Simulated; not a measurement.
Run report: HfZrC₂, single-point calculation

- system: HfZrC₂ (P4/mmm, 4 atoms in the cell)
- method: DFT, PBE, plane waves, PAW, spin-orbit coupling

The structure derives from a Materials Project entry.

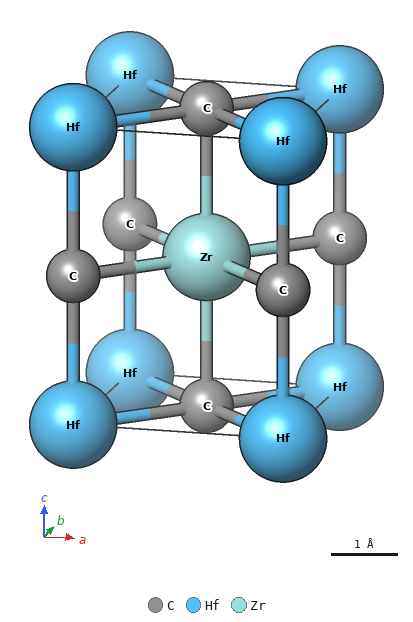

**Figure 1.** The structure (ball-and-stick view of the cell of the calculation, seen slightly off an axis).

**Input**
```yaml
crystal:
  lattice:
    - [3.306298817, 0.0, 0.0]
    - [0.0, 3.306298817, 0.0]
    - [0.0, 0.0, 4.6678935017]
  atoms:
    - { symbol: C, position: [0.0, 0.0, 0.5] }
    - { symbol: C, position: [0.5, 0.5, 0.0] }
    - { symbol: Hf, position: [0.0, 0.0, 0.0] }
    - { symbol: Zr, position: [0.5, 0.5, 0.5] }
basis:
  ecutwfc: 420
  ecutrho_ratio: 4
kpoints:
  mp_grid: { grid: [8, 8, 6] }
hamiltonian:
  xc: pbe
scf:
  occupations: { method: gaussian, width: 0.05 }
  convergence: { dr2_threshold: 1.0e-09 }
output:
  forces: true
  stress: true
magnetization:
  noncollinear: true
  spin_orbit: true
```

Hardware: 8 threads of Intel Xeon @ 2.50GHz (Skylake/Cascade Lake), 64 GiB of memory available, shared host.

Run as:
```bash
dft run input.yaml --threads 8 --pin off --max-ram 15360MiB --backend cpu --events-out ev --progress --plain --runs-dir out
```

**The program's output**
```
Warning: output.stress: scf.convergence.dr2_threshold = 1e-9 eV is looser than the 4e-10 eV advised for a printed stress (1e-10 eV for each atom of the cell: 4). What an SCF threshold leaves in a stress goes as its square root, and in the free energy as the threshold itself, and one threshold admits the most on a small cell: of the crystals measured, under no hybrid functional and no lock of the moments, on runs that ended without the residual-converged pass, on stresses that held no estimate of that error, the worst erred by over 100 MPa in a component at 1e-7 eV an atom and by under 5 at 1e-10. Set scf.convergence.dr2_threshold to 4e-10 eV or tighter. The threshold is an SCF's pass mark: one that does not reach it within its budget of iterations ends unconverged, or closes short of it on a stop that the run arms, and scf.convergence.dr2_threshold's page says what that costs each kind of run
Engine: dft, x86_64-unknown-linux-gnu
Pseudopotentials: kind: paw_fr
Pseudopotential: C, paw_fr, valence charge 4, recommended cutoff 420 eV (normal), C.paw#standard-fr
Pseudopotential: Hf, paw_fr, valence charge 26, recommended cutoff 420 eV (normal), Hf.paw#standard-fr
Pseudopotential: Zr, paw_fr, valence charge 12, recommended cutoff 420 eV (normal), Zr.paw#standard-fr
Functional definition: PBE
  parameter kappa = 0.804
  parameter beta = 0.06672455060314922
  exchange = pbe_x(kappa = kappa, mu = beta*pi^2/3)
  correlation = pbe_c(beta = beta)
non-collinear run that drives no moment, with spin-orbit: no starting moment large enough to seed its density (crystal.atoms[].spin), no starting occupations that ask for one, no magnetisation constraint and no magnetic field, so the semilocal B_xc is pinned to zero
Crystal: 4 atoms, lattice volume = 51.028 Å³
Basis set: ecut = 420 eV, 1015 PW (Γ), exchange–correlation on 48×48×64 points (8 copies of the dense FFT grid, shifted against one another)
Bands: 56, of which v1, the nominal top of the filled ones, is band 46 counted from 1 (45 counted from 0)
Symmetry: 16 space group operations + 16 with time reversal
Magnetic group: BNS 123.340 (UNI 1000), of the structure as read, at distance tolerance 3.7e-5 Å
k-points: 60 of 384
Projection manifold: j_resolved (fully-relativistic pseudo-atomic orbitals)
Non-local potential: C, projectors of the file, l = 0: 2, l = 1: 4, l = 2: 2
Non-local potential: Hf, projectors of the file, l = 0: 3, l = 1: 4, l = 2: 4, l = 3: 6
Non-local potential: Zr, projectors of the file, l = 0: 3, l = 1: 4, l = 2: 4, l = 3: 4
PAW form: soft (Blöchl's): semilocal exchange-correlation on the pseudo side does not see the compensation charge
PAW one-centre angular grid: C, 110 points (default); XC on 64 Gauss nodes
PAW one-centre angular grid: Hf, 590 points (default); XC on 64 Gauss nodes
PAW one-centre angular grid: Zr, 590 points (default); XC on 64 Gauss nodes
Initial density: superposition of atomic densities (chi_scale 0.1, normalization cell, long waves kept (reshape's long-wave potential 0.00 eV rms))
Initial wavefunctions: pseudopotential atomic-orbital guess
Functional: x = pbe(κ = 0.804, μ = 0.2195149727645171), c = pbe(β = 0.06672455060314922)
SCF iter   1: F=—  HF=-20431.332273 eV  |F-HF|=—  |Δ(HF+E_count)|=         —  Δρ=8.89e-2  dr2=5.86e0  dr2_m=0.00e0 (ungated)  ethr=3.10e-3  |M|=0.00e0 ∫|m|=0.00e0 μB  |m|>n=0.0e0 m-floor=0.0e0 τ_xc=0.0e0  β_m=0.30  ⟨swp⟩=3.9  Hψ=6516  notcnv=0  defer=2
preconditioner: auto → none  [insulator: Δε(μ)=0.074 eV  Ē_g=15.687 eV  σ=0.050 eV  W_gap=0.71  n_scr=14 (ndim 8)  ℏωp=32.9 eV  f_vac=0.000  D(μ)=0.27/eV (n_scr^D=0)  ε∞_Penn≈5.4]
SCF iter   2: F=—  HF=-20430.097979 eV  |F-HF|=—  |Δ(HF+E_count)|=    1.23e0  Δρ=2.85e-2  dr2=1.64e-1  dr2_m=0.00e0 (ungated)  ethr=3.10e-3  |M|=0.00e0 ∫|m|=0.00e0 μB  |m|>n=0.0e0 m-floor=0.0e0 τ_xc=0.0e0  β_m=0.30  ⟨swp⟩=2.9  Hψ=2822  notcnv=0  defer=254
preconditioner: auto → Kerker (q_TF=auto, 2.682 Å⁻¹)  [metal: Δε(μ)=0.037 eV  Ē_g=15.893 eV  σ=0.050 eV  W_gap=0.39  n_scr=14 (ndim 8)  ℏωp=32.9 eV  f_vac=0.000  D(μ)=0.56/eV (n_scr^D=2)]
spin=Noncollinear: Kerker preconditioning applied to the charge; magnetization (m_x, m_y, m_z) channels mix plain (no charge-response kernel on spin).
SCF iter   3: F=—  HF=-20430.097351 eV  |F-HF|=—  |Δ(HF+E_count)|=   6.28e-4  Δρ=2.09e-2  dr2=8.95e-2  dr2_m=0.00e0 (ungated)  ethr=3.57e-4  |M|=0.00e0 ∫|m|=0.00e0 μB  |m|>n=0.0e0 m-floor=0.0e0 τ_xc=0.0e0  β_m=0.64  ⟨swp⟩=2.1  Hψ=2545  notcnv=0  defer=256
SCF iter   4: F=—  HF=-20430.125681 eV  |F-HF|=—  |Δ(HF+E_count)|=   2.83e-2  Δρ=6.00e-3  dr2=9.32e-3  dr2_m=0.00e0 (ungated)  ethr=1.95e-4  |M|=0.00e0 ∫|m|=0.00e0 μB  |m|>n=0.0e0 m-floor=0.0e0 τ_xc=0.0e0  β_m=0.52  ⟨swp⟩=2.0  Hψ=2551  notcnv=0  defer=256
SCF iter   5: F=—  HF=-20430.120390 eV  |F-HF|=—  |Δ(HF+E_count)|=   5.29e-3  Δρ=1.49e-3  dr2=6.62e-4  dr2_m=0.00e0 (ungated)  ethr=2.03e-5  |M|=0.00e0 ∫|m|=0.00e0 μB  |m|>n=0.0e0 m-floor=0.0e0 τ_xc=0.0e0  β_m=0.75  ⟨swp⟩=2.1  Hψ=2892  notcnv=0  defer=256
SCF iter   6: F=—  HF=-20430.120343 eV  |F-HF|=—  |Δ(HF+E_count)|=   4.64e-5  Δρ=3.81e-4  dr2=8.11e-5  dr2_m=0.00e0 (ungated)  ethr=1.44e-6  |M|=0.00e0 ∫|m|=0.00e0 μB  |m|>n=0.0e0 m-floor=0.0e0 τ_xc=0.0e0  β_m=0.86  ⟨swp⟩=2.0  Hψ=2927  notcnv=0  defer=256
SCF iter   7: F=—  HF=-20430.120346 eV  |F-HF|=—  |Δ(HF+E_count)|=   3.06e-6  Δρ=1.07e-4  dr2=5.65e-6  dr2_m=0.00e0 (ungated)  ethr=1.76e-7  |M|=0.00e0 ∫|m|=0.00e0 μB  |m|>n=0.0e0 m-floor=0.0e0 τ_xc=0.0e0  β_m=0.93  ⟨swp⟩=2.0  Hψ=2440  notcnv=0  defer=256
SCF iter   8: F=—  HF=-20430.120351 eV  |F-HF|=—  |Δ(HF+E_count)|=   4.88e-6  Δρ=3.27e-5  dr2=7.83e-7  dr2_m=0.00e0 (ungated)  ethr=1.23e-8  |M|=0.00e0 ∫|m|=0.00e0 μB  |m|>n=0.0e0 m-floor=0.0e0 τ_xc=0.0e0  β_m=0.97  ⟨swp⟩=2.0  Hψ=2121  notcnv=0  defer=256
SCF iter   9: F=—  HF=-20430.120348 eV  |F-HF|=—  |Δ(HF+E_count)|=   3.43e-6  Δρ=4.53e-6  dr2=8.67e-9  dr2_m=0.00e0 (ungated)  ethr=1.70e-9  |M|=0.00e0 ∫|m|=0.00e0 μB  |m|>n=0.0e0 m-floor=0.0e0 τ_xc=0.0e0  β_m=0.98  ⟨swp⟩=2.0  Hψ=2839  notcnv=0  defer=256
SCF iter  10: F=-20430.120348 eV  HF=-20430.120348 eV  |F-HF|=3.53e-10  |Δ(HF+E_count)|=   2.90e-9  Δρ=1.09e-6  dr2=8.56e-10  dr2_m=0.00e0 (ungated)  ethr=2.17e-12  |M|=0.00e0 ∫|m|=0.00e0 μB  |m|>n=0.0e0 m-floor=0.0e0 τ_xc=0.0e0  ⟨swp⟩=4.9  Hψ=6509  notcnv=0
SCF 1 converged in 10 iterations: F = -20430.120348 eV  dr2 = 8.56e-10
  greatest PAW one-centre occupation: 0.998 electrons in one spin orbital (limit 2), on the Hf atom at site 2 (counted from 0), in its partial waves of l = 0
```

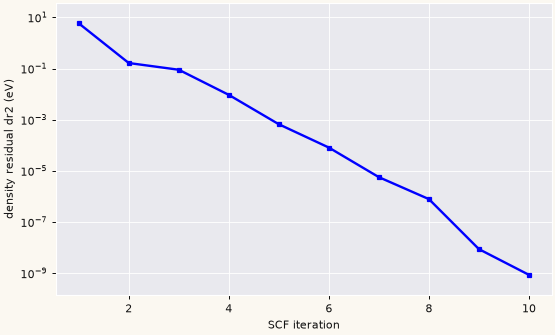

**Figure 2.** Convergence of the self-consistent field: density residual dr2 against the SCF iteration. The residual falls at every step.

```
SCF converged after 10 iterations
Magnetization: |M| = 0.0000 μB,  M = (+0.0000, +0.0000, +0.0000) μB
Absolute magnetization: 0.0000 μB (∫|m|)
  site 0: m = (+0.0000, +0.0000, +0.0000) μB, |m| = 0.0000 μB  (R = 0.96 Å)
  site 1: m = (+0.0000, +0.0000, +0.0000) μB, |m| = 0.0000 μB  (R = 0.96 Å)
  site 2: m = (+0.0000, +0.0000, +0.0000) μB, |m| = 0.0000 μB  (R = 0.96 Å)
  site 3: m = (+0.0000, +0.0000, +0.0000) μB, |m| = 0.0000 μB  (R = 0.96 Å)
Free energy (F): -20430.120348 eV
Harris-Foulkes:  -20430.120348 eV  (|F-HF|=3.53e-10)
Internal energy: -20430.119595 eV  (E = F + TS)
E sigma→0 (E₀):  -20430.119972 eV
Entropy (-TS):   -0.000752 eV (-0.188 meV/atom)
Fermi energy:    17.486790 eV
--- Per-component energies (eV) ---
  E_band       = 25.063753
  E_kinetic    = 934.218783
  E_local      = -6283.153081  (includes V_loc(G=0)·N_el)
  E_nonlocal   = -1114.085474
  E_hartree    = 2868.084808
  E_xc         = -560.041230
  E_vxc        = -579.686059  (∫ρ·V_xc dr)
  E_paw        = -10097.754889  (= ΣΔE_a)
  E_vpaw       = 1331.599495  (= ΣTr[D̂ρ^β])
  E_aug_tail   = 0.000036  (compensation charges beyond the density's cutoff)
  E_ewald      = -6177.388548
  E_smearing   = -0.000752  (= −TS)
  E_closure    = -0.000000  (closes the sum)
  Σ components = -20430.120348   (vs F -20430.120348, Δ=0.00e0)
--- Forces (eV/Å), atoms counted from 1 ---
  atom   1  C     -0.00000000     0.00000000     0.00000000
  atom   2  C      0.00000000     0.00000000     0.00000000
  atom   3  Hf    -0.00000000    -0.00000000     0.00000000
  atom   4  Zr     0.00000000     0.00000000     0.00000000
  max |Σ_I F_I| component: 1.01e-29 eV/Å
--- Stress (GPa, compression-positive) ---
        0.599911       0.000000       0.000000
        0.000000       0.599911       0.000000
        0.000000       0.000000       0.846141
  P = ⅓ Tr σ = 0.6820 GPa (6.820 kbar)
```

**Summary**

- outcome: converged
- space group (tolerance 0.01 Å): P4/mmm (123)
- electrons treated: 46
- free energy: −20430.1203 eV
- Fermi energy: 17.487 eV
- net moment of the cell: 0.00 μB
- integrated absolute moment: 0.00 μB
- pressure: 0.68 GPa
- largest force (length of the vector): under 0.001 eV/Å
- wall time: 4.9 s (CPU time 33 s)
- peak memory: 1 GiB

**Notes**

Settings chosen away from the usual ones: scf.convergence.dr2_threshold = 1e-09. The program warns: the SCF threshold is looser than advised for the printed stress.
